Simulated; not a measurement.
# Ge_Ca (−1) in a 54-atom cell of CaO (Fm-3m)

How does the lattice of CaO (Fm-3m) respond to Ge_Ca at charge −1, and which states lie at the filling edge? The model is a cell of 54 host atoms with 1 Ca taken out and 1 Ge put in.

Method: plane-wave PAW DFT, r2SCAN; relaxation and single points of a defect supercell at fixed charge in a uniform background.

## (1) Set-up

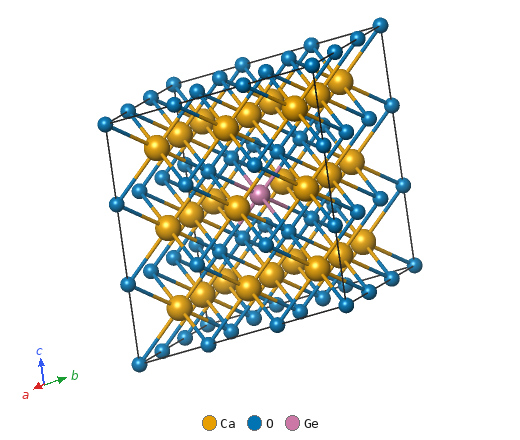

The starting structure, seen slightly off an axis (calcium orange, oxygen blue, germanium pink). Bonds to atoms that aren't drawn are left out. Some periodic images of atoms are drawn too.

The cell holds 54 atoms: 26 Ca, 27 O and 1 Ge. Cell: a = 10.173 Å, b = 10.173 Å, c = 10.173 Å, α = 60.0°, β = 60.0°, γ = 60.0°. It derives from CaO (space group Fm-3m). Nearest the centre at fractional (0.667, 0.667, 0.333): Ge51 at 0.00 Å, O28 at 2.40 Å, O44 at 2.40 Å, O32 at 2.40 Å, O34 at 2.40 Å, O46 at 2.40 Å, O50 at 2.40 Å, Ca21 at 3.39 Å. The cell carries charge −1.

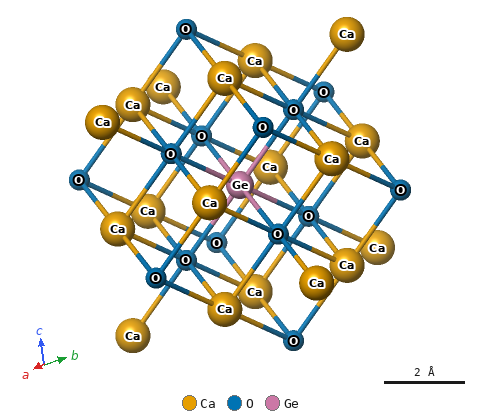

The atoms within 5 Å of the centre.

As a file:

```xyz
54
Lattice="0.0000 7.1931 7.1931 7.1931 0.0000 7.1931 7.1931 7.1931 0.0000" Properties=species:S:1:pos:R:3 pbc="T T T"
Ca    0.0000    0.0000    0.0000
O     2.3977    2.3977    2.3977
Ca    2.3977    2.3977    0.0000
O     4.7954    4.7954    2.3977
Ca    4.7954    4.7954    0.0000
O     7.1931    7.1931    2.3977
Ca    2.3977    0.0000    2.3977
O     4.7954    2.3977    4.7954
Ca    4.7954    2.3977    2.3977
O     7.1931    4.7954    4.7954
Ca    7.1931    4.7954    2.3977
O     9.5908    7.1931    4.7954
Ca    4.7954    0.0000    4.7954
O     7.1931    2.3977    7.1931
Ca    7.1931    2.3977    4.7954
O     9.5908    4.7954    7.1931
Ca    9.5908    4.7954    4.7954
O    11.9885    7.1931    7.1931
Ca    0.0000    2.3977    2.3977
O     2.3977    4.7954    4.7954
Ca    2.3977    4.7954    2.3977
O     4.7954    7.1931    4.7954
Ca    4.7954    7.1931    2.3977
O     7.1931    9.5908    4.7954
Ca    2.3977    2.3977    4.7954
O     4.7954    4.7954    7.1931
Ca    4.7954    4.7954    4.7954
O     7.1931    7.1931    7.1931
Ca    7.1931    7.1931    4.7954
O     9.5908    9.5908    7.1931
Ca    4.7954    2.3977    7.1931
O     7.1931    4.7954    9.5908
Ca    7.1931    4.7954    7.1931
O     9.5908    7.1931    9.5908
Ca    9.5908    7.1931    7.1931
O    11.9885    9.5908    9.5908
Ca    0.0000    4.7954    4.7954
O     2.3977    7.1931    7.1931
Ca    2.3977    7.1931    4.7954
O     4.7954    9.5908    7.1931
Ca    4.7954    9.5908    4.7954
O     7.1931   11.9885    7.1931
Ca    2.3977    4.7954    7.1931
O     4.7954    7.1931    9.5908
Ca    4.7954    7.1931    7.1931
O     7.1931    9.5908    9.5908
Ca    7.1931    9.5908    7.1931
O     9.5908   11.9885    9.5908
Ca    4.7954    4.7954    9.5908
O     7.1931    7.1931   11.9885
Ge    7.1931    7.1931    9.5908
O     9.5908    9.5908   11.9885
Ca    9.5908    9.5908    9.5908
O    11.9885   11.9885   11.9885
```

The host's dielectric constants go in as inputs: 3.85 for the electrons alone, 16.67 with the ions, computed on the host (DFPT, PBEsol, on the r2SCAN cell), and a cell off the functional's own equilibrium shifts the ionic part.

The cell's shortest repeat is 10.2 Å.

The run is spin-polarised, with the moment locked to 1 μB.

## (2) Geometry, r2SCAN

Each atom starts 0.05 Å or so off its site in a random direction: a symmetric start keeps its symmetry, and would miss off-centre moves and Jahn–Teller distortions. Forces are taken at one point at (¼, ¼, ¼). The cell holds 1 electron more than the neutral one, with a uniform background that keeps it neutral on the whole. The electron count is odd, so at least one spin is unpaired; this run locks the moment at 1 μB.

qm1_M1.relax/input.yaml reads:

```yaml
crystal:
  lattice:
    - [0.0, 2.39769239, 2.39769239]
    - [2.39769239, 0.0, 2.39769239]
    - [2.39769239, 2.39769239, 0.0]
  atoms:
    - { symbol: Ca, position: [0.0, 0.0, 0.0] }
    - { symbol: O, position: [0.5, 0.5, 0.5] }
  supercell: [3, 3, 3]
  defects: [{ substitution: { at: 50, symbol: Ge } }]
total_charge: -1
basis:
  ecutwfc: 500
  xc_grid: 2
hamiltonian:
  xc: r2scan
  pseudopotentials: { kind: paw, paw: { folder: soft_1 } }
kpoints:
  mp_grid: { grid: [1, 1, 1], shift: [0.25, 0.25, 0.25] }
magnetization:
  spin_polarized: true
  initial_magnetization: 1
  spin_locking: { lock_magnetization: hard }
scf:
  occupations: { method: fixed }
  max_iter: 80
output:
  forces: true
  charged_corrections: { epsilon: 3.85, static_epsilon: 16.67 }
relax:
  f_tol: 0.02
  max_steps: 80
  random_displacement: { amplitude: 0.05, seed: 3187 }
checkpoint:
  write: "../qm1_M1.relax.run"
  compress: false
  write_wavefunctions: true
  write_every: 100000
```

Launch:

```
> dft run input.yaml --threads 4 --pin off --max-ram 15073MiB --backend cpu --events-out ev --progress --plain --runs-dir out
```

Numbers of over 12 decimals in the logs are rounded to 6 here.

The program printed:

```text
[... repeated set-up lines and file paths are left out, and long positions are rounded to six places ...]
Warning: This run holds its total moment fixed (magnetization.spin_locking.lock_magnetization: hard) and mixes its density by anderson or broyden (scf.mixing.algorithm, typed or taken by auto). [...]
Engine: dft, aarch64-unknown-linux-gnu
Pseudopotentials: kind: paw
Pseudopotential: Ca, paw, valence charge 10, recommended cutoff 500 eV (meta_gga), soft_1/Ca.paw
Pseudopotential: O, paw, valence charge 6, recommended cutoff 500 eV (meta_gga), soft_1/O.paw
Pseudopotential: Ge, paw, valence charge 14, recommended cutoff 500 eV (meta_gga), soft_1/Ge.paw
Functional definition: r2SCAN
  parameter k0 = 0.174
  parameter k1 = 0.065
  parameter a1 = 4.9479
  exchange = r2scan_x(k0 = k0, k1 = k1, a1 = a1)
  correlation = r2scan_c
Crystal: 54 atoms, lattice volume = 744.345 Å³
Basis set: ecut = 500 eV, 18883 PW (Γ), exchange–correlation on 150×150×150 points (8 copies of the dense FFT grid, shifted against one another)
Bands: 273, of which v1, the nominal top of the filled ones, is band 219 counted from 1 (218 counted from 0)
Symmetry: 1 space group operations
k-points: 1
Non-local potential: Ca, projectors of the file, l = 0: 3, l = 1: 2, l = 2: 2
Non-local potential: O, projectors of the file, l = 0: 2, l = 1: 2, l = 2: 1
Non-local potential: Ge, projectors of the file, l = 0: 2, l = 1: 2, l = 2: 3, l = 3: 1
PAW form: soft (Blöchl's): semilocal exchange-correlation on the pseudo side does not see the compensation charge
PAW frozen core: Ca, regenerated for the run's functional (the file was generated under x = pbe(κ = 0.804, μ = 0.219515), c = pbe(β = 0.066725))
PAW frozen core: O, regenerated for the run's functional (the file was generated under x = pbe(κ = 0.804, μ = 0.219515), c = pbe(β = 0.066725))
PAW frozen core: Ge, regenerated for the run's functional (the file was generated under x = pbe(κ = 0.804, μ = 0.219515), c = pbe(β = 0.066725))
PAW one-centre angular grid: Ca, 302 points (default); XC on 160 Gauss nodes
PAW one-centre angular grid: O, 302 points (default); XC on 160 Gauss nodes
PAW one-centre angular grid: Ge, 590 points (default); XC on 160 Gauss nodes
Initial density: superposition of atomic densities (chi_scale 0.1, normalization cell, long waves kept (reshape's long-wave potential 0.30 eV rms))
Starting moments: Σ|m| = 1 μB on 54 of 54 sites
Initial wavefunctions: pseudopotential atomic-orbital guess
Functional: x = r2scan, c = r2scan; τ floored in thin density (d = 2e-4 eV/Å³)
SCF iter   1: F=—  HF=-67113.412653 eV  |F-HF|=—  |Δ(HF+E_count)|=         —  Δρ=4.62e-2 (↑4.62e-2 ↓4.59e-2)  dr2=7.52e1  dr2_τ=3.51e-1  dr2_m=1.20e-2  M=1.000 μB ∫|m|=1.028 μB  β_m=1.20  ethr=3.10e-3  ⟨swp⟩=9.0  Hψ=2010  notcnv=0  defer=108
preconditioner: auto → Resta (q_TF=auto, 2.497 Å⁻¹)  ε∞=3.2  [insulator: Δε(μ)=0.030 eV  Ē_g=18.203 eV  n_scr=180 (ndim 8)  ℏωp=26.7 eV  f_vac=0.000  ε∞_Penn≈3.2]
spin=Collinear: Resta preconditioning applied to the charge; magnetization (m = ρ↑ − ρ↓) channel mixes plain (no charge-response kernel on spin).
SCF iter   2: F=—  HF=-67104.045860 eV  |F-HF|=—  |Δ(HF+E_count)|=    9.37e0  Δρ=1.90e-2 (↑1.90e-2 ↓1.88e-2)  dr2=1.50e1  dr2_τ=2.48e-1  dr2_m=6.06e-3  M=1.000 μB ∫|m|=1.046 μB  β_m=1.20  ethr=3.10e-3  ⟨swp⟩=7.0  Hψ=2482  notcnv=0  defer=102  κ⁻¹=1.0e0(r=1)
SCF iter   3: F=—  HF=-67102.735219 eV  |F-HF|=—  |Δ(HF+E_count)|=    1.31e0  Δρ=1.18e-2 (↑1.17e-2 ↓1.18e-2)  dr2=5.83e0  dr2_τ=5.14e-2  dr2_m=1.09e-3  M=1.000 μB ∫|m|=1.094 μB  β_m=1.20  ethr=3.10e-3  ⟨swp⟩=2.5  Hψ=853  notcnv=0  defer=102  κ⁻¹=4.2e-2(r=2)
SCF iter   4: F=—  HF=-67103.378781 eV  |F-HF|=—  |Δ(HF+E_count)|=   6.44e-1  Δρ=5.03e-3 (↑5.03e-3 ↓5.00e-3)  dr2=6.91e-1  dr2_τ=9.86e-3  dr2_m=8.79e-4  M=1.000 μB ∫|m|=1.133 μB  β_m=1.20  ethr=1.33e-3  ⟨swp⟩=4.5  Hψ=1108  notcnv=0  defer=104  κ⁻¹=8.1e-3(r=3)
SCF iter   5: F=—  HF=-67103.545183 eV  |F-HF|=—  |Δ(HF+E_count)|=   1.66e-1  Δρ=3.00e-3 (↑3.00e-3 ↓3.00e-3)  dr2=1.89e-1  dr2_τ=3.95e-3  dr2_m=2.29e-4  M=1.000 μB ∫|m|=1.130 μB  β_m=1.20  ethr=1.58e-4  ⟨swp⟩=4.0  Hψ=759  notcnv=0  defer=104  κ⁻¹=1.3e-3(r=4)
SCF iter   6: F=—  HF=-67103.590549 eV  |F-HF|=—  |Δ(HF+E_count)|=   4.54e-2  Δρ=1.25e-3 (↑1.20e-3 ↓1.25e-3)  dr2=3.13e-2  dr2_τ=5.99e-4  dr2_m=1.89e-4  M=1.000 μB ∫|m|=1.130 μB  β_m=1.20  ethr=4.32e-5  ⟨swp⟩=3.5  Hψ=623  notcnv=0  defer=105  κ⁻¹=2.9e-4(r=5)
SCF iter   7: F=—  HF=-67103.601434 eV  |F-HF|=—  |Δ(HF+E_count)|=   1.09e-2  Δρ=3.35e-4 (↑3.35e-4 ↓3.21e-4)  dr2=2.26e-3  dr2_τ=5.12e-5  dr2_m=8.20e-5  M=1.000 μB ∫|m|=1.127 μB  β_m=1.20  ethr=7.16e-6  ⟨swp⟩=4.0  Hψ=625  notcnv=0  defer=105  κ⁻¹=6.4e-5(r=6)
SCF iter   8: F=—  HF=-67103.604211 eV  |F-HF|=—  |Δ(HF+E_count)|=   2.78e-3  Δρ=2.16e-4 (↑2.05e-4 ↓2.16e-4)  dr2=6.82e-4  dr2_τ=2.59e-5  dr2_m=6.99e-6  M=1.000 μB ∫|m|=1.125 μB  β_m=1.20  ethr=5.16e-7  ⟨swp⟩=3.0  Hψ=717  notcnv=0  defer=105  κ⁻¹=1.1e-5(r=7)
SCF iter   9: F=—  HF=-67103.604779 eV  |F-HF|=—  |Δ(HF+E_count)|=   5.69e-4  Δρ=9.84e-5 (↑9.81e-5 ↓9.84e-5)  dr2=1.16e-4  dr2_τ=6.01e-6  dr2_m=5.89e-7  M=1.000 μB ∫|m|=1.124 μB  β_m=1.20  ethr=1.56e-7  ⟨swp⟩=2.5  Hψ=889  notcnv=0  defer=105  κ⁻¹=1.1e-6(r=8)
SCF iter  10: F=—  HF=-67103.604890 eV  |F-HF|=—  |Δ(HF+E_count)|=   1.10e-4  Δρ=4.65e-5 (↑4.46e-5 ↓4.65e-5)  dr2=2.60e-5  dr2_τ=1.08e-6  dr2_m=2.81e-7  M=1.000 μB ∫|m|=1.123 μB  β_m=1.20  ethr=2.66e-8  ⟨swp⟩=2.5  Hψ=834  notcnv=0  defer=105  κ⁻¹=2.7e-6(r=8)
SCF iter  11: F=-67103.604920 eV  HF=-67103.604919 eV  |F-HF|=1.57e-6  |Δ(HF+E_count)|=   2.88e-5  Δρ=1.50e-5 (↑1.46e-5 ↓1.50e-5)  dr2=3.21e-6  dr2_τ=7.67e-8  dr2_m=4.20e-8  M=1.000 μB ∫|m|=1.123 μB  ethr=2.29e-9  ⟨swp⟩=5.5  Hψ=1433  notcnv=0
SCF 1 converged in 11 iterations: F = -67103.604920 eV  dr2 = 3.21e-6
  greatest PAW one-centre occupation: 0.998 electrons in one spin orbital (limit 2), on the Ge atom at site 50 (counted from 0), in its partial waves of l = 2
relax step   1: F+E_penalty+E_count = -67103.60492021 eV  Δ(F+E_penalty+E_count) = +0.000e0 eV  max|allowed force component| = 6.696e-1 eV/Å  Δτ_max = 0.0000 Å  (11 SCF iters, dr2 threshold 1.00e-5 eV, accepted)
[... the SCF cycles and remarks between the steps are left out from here to the last step ...]
relax step   2: F+E_penalty+E_count = -67103.27577043 eV  Δ(F+E_penalty+E_count) = +3.291e-1 eV  max|allowed force component| = 8.908e-1 eV/Å  Δτ_max = 0.1714 Å  (9 SCF iters, dr2 threshold 2.80e-5 eV, rejected (line search))
relax step   3: F+E_penalty+E_count = -67104.12574193 eV  Δ(F+E_penalty+E_count) = -5.208e-1 eV  max|allowed force component| = 7.964e-2 eV/Å  Δτ_max = 0.0660 Å  (13 SCF iters, accepted)
relax step   4: F+E_penalty+E_count = -67104.13185135 eV  Δ(F+E_penalty+E_count) = -6.109e-3 eV  max|allowed force component| = 2.410e-2 eV/Å  Δτ_max = 0.0108 Å  (10 SCF iters, accepted)
SCF iter   1: F=—  HF=-67104.130319 eV  |F-HF|=—  |Δ(HF+E_count)|=         —  Δρ=1.32e-4 (↑1.32e-4 ↓1.18e-4)  dr2=4.18e-4  dr2_τ=9.65e-4  dr2_m=5.18e-6  M=1.000 μB ∫|m|=1.114 μB  β_m=1.20  ethr=1.08e-6  ⟨swp⟩=5.0  Hψ=978  notcnv=0  defer=104
SCF iter   2: F=—  HF=-67104.131080 eV  |F-HF|=—  |Δ(HF+E_count)|=   7.61e-4  Δρ=7.88e-5 (↑7.88e-5 ↓7.30e-5)  dr2=1.69e-4  dr2_τ=2.74e-6  dr2_m=4.82e-7  M=1.000 μB ∫|m|=1.114 μB  β_m=1.20  ethr=9.57e-8  ⟨swp⟩=2.0  Hψ=1021  notcnv=0  defer=104  κ⁻¹=1.0e0(r=1)
SCF iter   3: F=—  HF=-67104.131057 eV  |F-HF|=—  |Δ(HF+E_count)|=   2.27e-5  Δρ=4.75e-5 (↑4.75e-5 ↓4.71e-5)  dr2=6.56e-5  dr2_τ=8.73e-7  dr2_m=9.59e-9  M=1.000 μB ∫|m|=1.114 μB  β_m=1.20  ethr=3.87e-8  ⟨swp⟩=2.5  Hψ=829  notcnv=0  defer=92  κ⁻¹=2.7e-2(r=2)
SCF iter   4: F=—  HF=-67104.132500 eV  |F-HF|=—  |Δ(HF+E_count)|=   1.44e-3  Δρ=1.86e-5 (↑1.53e-5 ↓1.86e-5)  dr2=7.43e-6  dr2_τ=1.39e-7  dr2_m=7.29e-8  M=1.000 μB ∫|m|=1.114 μB  β_m=1.20  ethr=1.50e-8  ⟨swp⟩=2.0  Hψ=822  notcnv=0  defer=92  κ⁻¹=2.4e-3(r=3)
SCF iter   5: F=—  HF=-67104.132501 eV  |F-HF|=—  |Δ(HF+E_count)|=   1.60e-6  Δρ=7.12e-6 (↑7.12e-6 ↓7.04e-6)  dr2=1.29e-6  dr2_τ=2.42e-8  dr2_m=3.18e-9  M=1.000 μB ∫|m|=1.114 μB  β_m=1.20  ethr=1.70e-9  ⟨swp⟩=2.0  Hψ=618  notcnv=0  defer=92  κ⁻¹=3.8e-4(r=4)
SCF iter   6: F=—  HF=-67104.132501 eV  |F-HF|=—  |Δ(HF+E_count)|=   1.05e-7  Δρ=2.64e-6 (↑2.64e-6 ↓2.60e-6)  dr2=1.80e-7  dr2_τ=3.10e-9  dr2_m=3.66e-9  M=1.000 μB ∫|m|=1.114 μB  β_m=1.20  ethr=2.95e-10  ⟨swp⟩=2.0  Hψ=826  notcnv=0  defer=92  κ⁻¹=8.1e-5(r=5)
SCF iter   7: F=—  HF=-67104.132501 eV  |F-HF|=—  |Δ(HF+E_count)|=   6.75e-8  Δρ=1.61e-6 (↑1.60e-6 ↓1.61e-6)  dr2=3.49e-8  dr2_τ=1.06e-9  dr2_m=1.33e-9  M=1.000 μB ∫|m|=1.114 μB  β_m=1.20  ethr=2.29e-11  ⟨swp⟩=3.0  Hψ=1428  notcnv=0  κ⁻¹=2.0e-5(r=6)
SCF iter   8: F=-67104.132501 eV  HF=-67104.132501 eV  |F-HF|=2.87e-9  |Δ(HF+E_count)|=   1.58e-8  Δρ=1.02e-6 (↑1.00e-6 ↓1.02e-6)  dr2=1.22e-8  dr2_τ=4.63e-10  dr2_m=1.32e-10  M=1.000 μB ∫|m|=1.114 μB  ethr=7.98e-12  ⟨swp⟩=3.0  Hψ=1156  notcnv=0
SCF 5 converged in 8 iterations: F = -67104.132501 eV  dr2 = 1.22e-8
relax step   5: F+E_penalty+E_count = -67104.13250143 eV  Δ(F+E_penalty+E_count) = -6.501e-4 eV  max|allowed force component| = 1.515e-2 eV/Å  Δτ_max = 0.0025 Å  (8 SCF iters, accepted)
NSCF: frozen V_eff on 1 k-points
the band table was solved once a step of the walk had ended and its energy, with any forces and stress, was formed, with the checks that follow a solve (2497 applications of the Hamiltonian). They found nothing against the state; [...]
iter 1 solved again at ethr=2.81e-12 eV; its pass at ethr=3.10e-3 eV (dr2=1.23e-8 eV) is discarded
SCF iter   1: F=—  HF=-67104.132501 eV  |F-HF|=—  |Δ(HF+E_count)|=         —  Δρ=1.02e-6 (↑1.00e-6 ↓1.02e-6)  dr2=1.22e-8  dr2_τ=4.66e-10  dr2_m=1.34e-10  M=1.000 μB ∫|m|=1.114 μB  β_m=1.20  ethr=2.81e-12  ⟨swp⟩=3.0  Hψ=1962  notcnv=0
SCF iter   2: F=-67104.132501 eV  HF=-67104.132501 eV  |F-HF|=2.98e-9  |Δ(HF+E_count)|=   1.08e-9  Δρ=7.38e-7 (↑7.38e-7 ↓7.22e-7)  dr2=6.98e-9  dr2_τ=2.52e-10  dr2_m=1.20e-11  M=1.000 μB ∫|m|=1.114 μB  ethr=2.80e-12  ⟨swp⟩=2.0  Hψ=965  notcnv=0
SCF 6 converged in 2 iterations: F = -67104.132501 eV  dr2 = 6.98e-9
NSCF: frozen V_eff on 1 k-points
the band table was solved once a step of the walk had ended and its energy, with any forces and stress, was formed, with the checks that follow a solve (1761 applications of the Hamiltonian). They found nothing against the state; [...]
SCF converged after 2 iterations
Stability not checked: this state was not tested for a lower state beside it, because the mixer in use, unlike msr1, does not test its closes by its own steps (another_mixer; see scf.mixing.algorithm and scf.lower_state_search)
Magnetization: 1.0000 μB (219.0000 up, 218.0000 down)
Absolute magnetization: 1.1170 μB (∫|ρ↑−ρ↓|, with the PAW one-centre terms)
Spin contamination: 0.0003 ħ² per cell (⟨S²⟩ above its minimum at these occupations)
Per-site moments (μB) at R_I (Å): [(0.014606, 0.981697), (-0.00121054, 0.989194), (0.016043, 0.989194), [... 51 left out ...]
Free energy (F): -67104.132501 eV
Harris-Foulkes:  -67104.132501 eV  (|F-HF|=2.98e-9)
Internal energy: -67104.132501 eV  (E = F + TS)
E sigma→0 (E₀):  -67104.132501 eV
Fermi energy:    12.074314 (↑ 12.074314, ↓ 8.468304) eV
--- Per-component energies (eV) ---
  E_band       = -3068.561518
  E_kinetic    = 11372.181594
  E_local      = -25446.157797  (includes V_loc(G=0)·N_el)
  E_nonlocal   = 3937.926318
  E_hartree    = 8751.573834
  E_xc         = -5350.842695
  E_vxc        = -7595.389683  (∫ρ·V_xc dr)
  E_paw        = -29111.818634  (= ΣΔE_a)
  E_vpaw       = -3306.535435  (= ΣTr[D̂ρ^β])
  E_aug_tail   = 0.007206  (compensation charges beyond the density's cutoff)
  E_vtau       = 466.258505  (kinetic-family band-sum trace: ∫τ·v_τ [+ j·A + Jᵃ·Aᵃ] dr)
  E_ewald      = -31249.316853
  E_core_change = -7.685475  (= ΣΔE_core)
  E_smearing   = -0.000000  (= −TS)
  E_closure    = -0.000000  (closes the sum)
  E_deformation_potential = -19.165943  (in the stress; not in F)
  Σ components = -67104.132501   (vs F -67104.132501, Δ=0.00e0)
--- Forces (eV/Å), atoms counted from 1 ---
  atom   1  Ca    -0.00062221     0.00039600    -0.00838336
  atom   2  O     -0.00339134    -0.00413002    -0.00309968
  [... 25 atoms left out ...]
  atom  28  O      0.00295866    -0.00136184     0.00259421
  [... 3 atoms left out ...]
  atom  32  O      0.00016484     0.00414408    -0.00110069
  atom  33  Ca     0.00563600    -0.00114526    -0.00250722
  atom  34  O     -0.00083276    -0.00516632     0.00114731
  atom  35  Ca     0.00014705     0.00087756     0.00006001
  [... 8 atoms left out ...]
  atom  44  O     -0.00476962     0.00199246     0.00826783
  atom  45  Ca     0.00079168     0.00227852    -0.00369810
  atom  46  O     -0.00021027     0.01469564    -0.00116620
  [... 3 atoms left out ...]
  atom  50  O      0.00030903    -0.00286723    -0.00915227
  atom  51  Ge     0.00004841    -0.00351172     0.00023875
  [... 3 atoms left out ...]
  max |Σ_I F_I| component: 7.92e-2 eV/Å
--- Charged-cell corrections in eV (Makov–Payne, q = -1.000 e, ε = 16.670) ---
  F (periodic)     = -67104.132501  (uncorrected; the corrections below are reported, never added to it)
  E_corr1          = +0.137647  (monopole, q²α_M/2εL)
  F Makov-Payne    = -67103.994854  (F + E_corr1; no measured alignment; for a localised charge, not one spread in a band: unchecked)
  no potential alignment in this run, which stands beside a crystal: run the host's input off dft write-host-input, and read the two finished runs by dft place-levels (neither reads a slab, a wire or a sheet, whose cell leaves a vacuum)
--- Band table (eV) ---
  k-point 0 ↑: bands = ["-31.5966", "-31.5545", "-31.5376", "-31.5347", [... 265 left out ...] "15.8633", "15.8635", "15.8748", "15.8957"]
  k-point 0 ↓: bands = ["-31.5755", "-31.5338", "-31.5165", "-31.5150", [... 265 left out ...] "15.8932", "15.8935", "15.9039", "15.9402"]
--- Relaxed structure (5 steps of the walk, 4 accepted, 0 SCFs on fresh bases) ---
  F+E_penalty+E_count = -67104.13250143 eV   max|allowed force component| = 1.515e-2 eV/Å
  atoms:
    - { symbol: Ca, position: [0.000576, 0.000550, -0.001052] }
    - { symbol: O, position: [0.165841, 0.165746, 0.167668] }
    [... 25 atoms left out ...]
    - { symbol: O, position: [0.497168, 0.497164, 0.503290] }
    [... 3 atoms left out ...]
    - { symbol: O, position: [0.497568, 0.835656, 0.164904] }
    - { symbol: Ca, position: [0.334159, 0.665959, 0.333441] }
    - { symbol: O, position: [0.496567, 0.834955, 0.502441] }
    - { symbol: Ca, position: [0.333633, 0.666113, 0.666080] }
    [... 8 atoms left out ...]
    - { symbol: O, position: [0.835612, 0.497305, 0.164770] }
    - { symbol: Ca, position: [0.666056, 0.334148, 0.333470] }
    - { symbol: O, position: [0.835091, 0.496549, 0.502495] }
    [... 3 atoms left out ...]
    - { symbol: O, position: [0.835162, 0.835109, 0.163794] }
    - { symbol: Ge, position: [0.665840, 0.666785, 0.333140] }
    [... 3 atoms left out ...]
```

Elapsed: 3.4 min, on 4 threads of Arm Neoverse V2, shared host; peak memory 3.2 GiB.

(Continued in part 2 of 2.)

[Logs are printed without paths, hosts, clocks, repeated set-up lines and the standing remarks that a program may print on its own settings, such as how far it seeks lower states.]

[Hosts, paths, dates, database ids (printed as entryN), source tags and the programs' standing remarks are cut or masked in the printed files.]

[A defect's name tells the site on which it was built; relaxed atoms can leave that site.]

[For some hosts the program warned that the k-mesh of the response run may be too coarse for force constants and the static dielectric constant; such warnings are not shown here.]
